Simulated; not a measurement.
# Levels of theory for the phonons of MnSi (P2_13), part 3 of 3

Wanted: the same phonon run on MnSi (P2_13) at several levels of theory.

DFT PBEsol, scalar-relativistic, plane waves, PAW (the session's first sound run).

So far, highest optical mode at the zone centre (no LO-TO term) (cm⁻¹): step 5 (phonons at this level, level PBEsol, PAW) 481; step 7 (LDA, PAW, cell volume -2.8 %, other starting moments) 489; step 9 (PBE, PAW, cell volume +3.2 %, other starting moments) 463.

The database entry behind the starting cell differs from later determinations by our own check (0.1 to 0.3 % short, probably kX units), so it need not match the best structure at ambient conditions.

## (11) Phonons at this level, level PBE+D3(BJ), PAW, dispersion d3bj

Level of this step: DFT PBE+D3(BJ), scalar-relativistic, plane waves, PAW.

Phonons at this level's own cell.

input.yaml

```yaml
crystal:
  lattice:
    - [4.4712241558, 0.0, 0.0]
    - [0.0, 4.4712241558, 0.0]
    - [0.0, 0.0, 4.4712241558]
  atoms:
    - { symbol: Mn, position: [0.1373173882, 0.1373173882, 0.1373173882], spin: 1.02 }
    - { symbol: Mn, position: [0.3626826118, 0.8626826118, 0.6373173882], spin: 1.02 }
    - { symbol: Mn, position: [0.6373173882, 0.3626826118, 0.8626826118], spin: 1.02 }
    - { symbol: Mn, position: [0.8626826118, 0.6373173882, 0.3626826118], spin: 1.02 }
    - { symbol: Si, position: [0.8455373294, 0.8455373294, 0.8455373294] }
    - { symbol: Si, position: [0.6544626706, 0.1544626706, 0.3455373294] }
    - { symbol: Si, position: [0.3455373294, 0.6544626706, 0.1544626706] }
    - { symbol: Si, position: [0.1544626706, 0.3455373294, 0.6544626706] }
kpoints:
  mp_grid: { grid: [8, 8, 8] }
hamiltonian:
  xc: pbe
  dispersion: d3bj
scf:
  occupations: { method: gaussian, width: 0.15 }
output:
  eigenvalues: true
  populations: true
magnetization:
  spin_polarized: true
phonons:
  method: dfpt
```

Launch:

```console
dft run input.yaml --threads 16 --pin off --max-ram 61440MiB --backend cuda --events-out ev --progress --plain --runs-dir out
```

Numbers of over 12 decimals in the logs are rounded to 6 here.

The program printed:

```text
[...]
Crystal: 8 atoms, lattice volume = 89.388 Å³
Basis set: ecut = 420 eV, 1743 PW (Γ), exchange–correlation on 60×60×60 points (8 copies of the dense FFT grid, shifted against one another)
Bands: 49, of which v1, the nominal top of the filled ones, is band 38 counted from 1 (37 counted from 0)
Symmetry: 12 space group operations
[...]
k-points: 45 of 512 (time reversal used)
[...]
--- Löwdin populations: 8 sites ---
  site symbol       q [e]    m [muB]
     0     Mn     14.7011     1.0186
     1     Mn     14.7011     1.0186
     2     Mn     14.7011     1.0186
     3     Mn     14.7011     1.0186
     4     Si      4.0612    -0.0865
     5     Si      4.0612    -0.0865
     6     Si      4.0612    -0.0865
     7     Si      4.0612    -0.0865
  spilling = 0.012506 (of n_electrons = 76.000000)
[key lines of the parts left out:]
SCF converged after 6 iterations
Magnetization: 3.7251 μB (39.8626 up, 36.1374 down)
Free energy (F): -18145.907144 eV
Fermi energy:    16.658279 eV
```

It took 8.6 s on 1 × NVIDIA GB200 with 16 threads of Arm Neoverse V2, shared host; peak memory 3.8 GiB; 44 s of CPU time.

The highest optical mode at the zone centre (no LO-TO term) is 485.6 cm⁻¹, +5.0 cm⁻¹ against the base run, at a volume +0.1 % from the base. Acoustic zeros apart, the lowest mode solved is real, 216 cm⁻¹.

## (12) Side by side

Times are for 1 × NVIDIA GB200 with 16 threads of Arm Neoverse V2, shared host. The runs compared:

| no. | level | highest optical mode at the zone centre (no LO-TO term) (cm⁻¹) | volume per atom (Å³) | lowest optical zone-centre mode (cm⁻¹) | time | memory (GiB) |
| --- | --- | --- | --- | --- | --- | --- |
| 1 | PBEsol, PAW | 480.5 | 11.17 | 214.6 | 9 s | 3.7 |
| 2 | LDA, PAW | 489.1 | 10.85 | 212 | 8.7 s | 3.5 |
| 3 | PBE, PAW | 462.7 | 11.52 | 209.2 | 10 s | 3.7 |
| 4 | PBE+D3(BJ), PAW | 485.6 | 11.17 | 216.1 | 8.6 s | 3.8 |

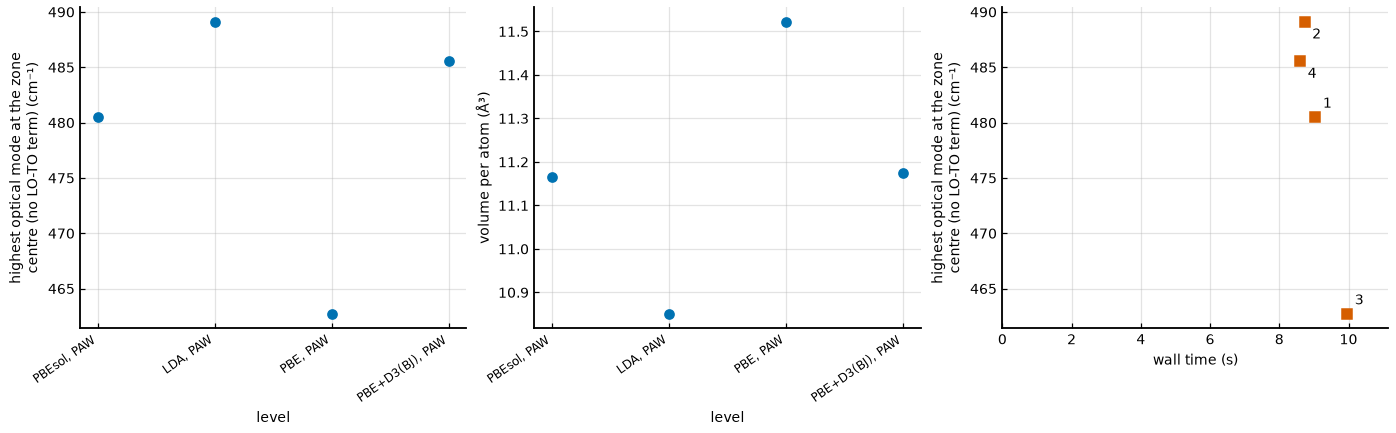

The series as plots; the last panel sets the first result against cost, with the runs numbered as in the table.

## (13) The ladder

All rungs together, with their cost.

Cost is the CPU time of the rung's last relaxation and its phonon run, without the time of the graphics card. Ladder, by row:

| level | volume (Å³/atom) | gap on mesh (eV) | highest optical mode at Γ (cm⁻¹) | lowest solved mode, acoustic zeros apart (cm⁻¹) | highest frequency (cm⁻¹) | zero-point energy (eV/cell) | mean ε∞ | core-minutes |
| --- | --- | --- | --- | --- | --- | --- | --- | --- |
| PBEsol, PAW | 11.17 | 0 | 480.5 | 214.6 | – | – | – | 1 |
| LDA, PAW | 10.85 | 0 | 489.1 | 212 | – | – | – | 1.2 |
| PBE, PAW | 11.52 | 0 | 462.7 | 209.2 | – | – | – | 1.2 |
| PBE+D3(BJ), PAW | 11.17 | 0 | 485.6 | 216.1 | – | – | – | 1 |

## (14) Outcome

- highest optical mode at the zone centre (no LO-TO term), PBEsol, PAW: 481 cm⁻¹
- highest optical mode at the zone centre (no LO-TO term), LDA, PAW: 489 cm⁻¹
- highest optical mode at the zone centre (no LO-TO term), PBE, PAW: 463 cm⁻¹
- highest optical mode at the zone centre (no LO-TO term), PBE+D3(BJ), PAW: 486 cm⁻¹

In words: Across the rungs the highest optical mode at the zone centre (no LO-TO term) spans 463 cm⁻¹ (PBE, PAW) to 489 cm⁻¹ (LDA, PAW), a spread of 5.5 % of the base value, while the cell spans 10.85 (LDA, PAW) to 11.52 Å³/atom (PBE, PAW). The lowest optical mode at Γ spans 209 cm⁻¹ (PBE, PAW) to 216 cm⁻¹ (PBE+D3(BJ), PAW). The ferromagnetic order comes from parallel starting moments and need not be the ground state. With no gap, or one that is small against the smearing, the frequencies hang on the k mesh and the smearing, most of all near Kohn anomalies. In the phonons the program treats the change of the C6 weights of the dispersion term with coordination only in part. These are harmonic frequencies at zero temperature: anharmonic shifts, linewidths and thermal expansion are left out.

Comparison with the measured values:

| quantity | measured | PBEsol, PAW | LDA, PAW | PBE, PAW | PBE+D3(BJ), PAW |
| --- | --- | --- | --- | --- | --- |
| Raman mode, E (lower) (cm⁻¹) | 196.9 | 215 (+9.0 %) | 212 (+7.7 %) | 209 (+6.3 %) | 216 (+9.7 %) |
| Raman mode, E (upper) (cm⁻¹) | 323.4 | 347 (+7.3 %) | 355 (+9.8 %) | 333 (+3.1 %) | 351 (+8.7 %) |

Measured values from arxiv:1401.2003 (2014).

How well it matches: For the Raman mode, of the levels listed nearest comes PBE, PAW (+6.3 %) and farthest PBE+D3(BJ), PAW (+9.7 %). For the Raman mode, of the levels listed nearest comes PBE, PAW (+3.1 %) and farthest LDA, PAW (+9.8 %). 5 further measured lines are left out: they lack a usable label, or no computed mode of their label or degeneracy could be paired (by label, or within 15 % without labels). The magnetic state of these runs (an ordered one) need not be that of the sample, so the match is not graded. For Raman mode the calculation has a static lattice, without zero-point motion or thermal expansion (measured at up to 17 K).

[Logs are printed without paths, hosts, clocks, repeated set-up lines and the standing remarks that a program may print on its own settings, such as how far it seeks lower states.]

[Hosts, paths, dates, database ids (printed as entryN), source tags and the programs' standing remarks are cut or masked in the printed files.]
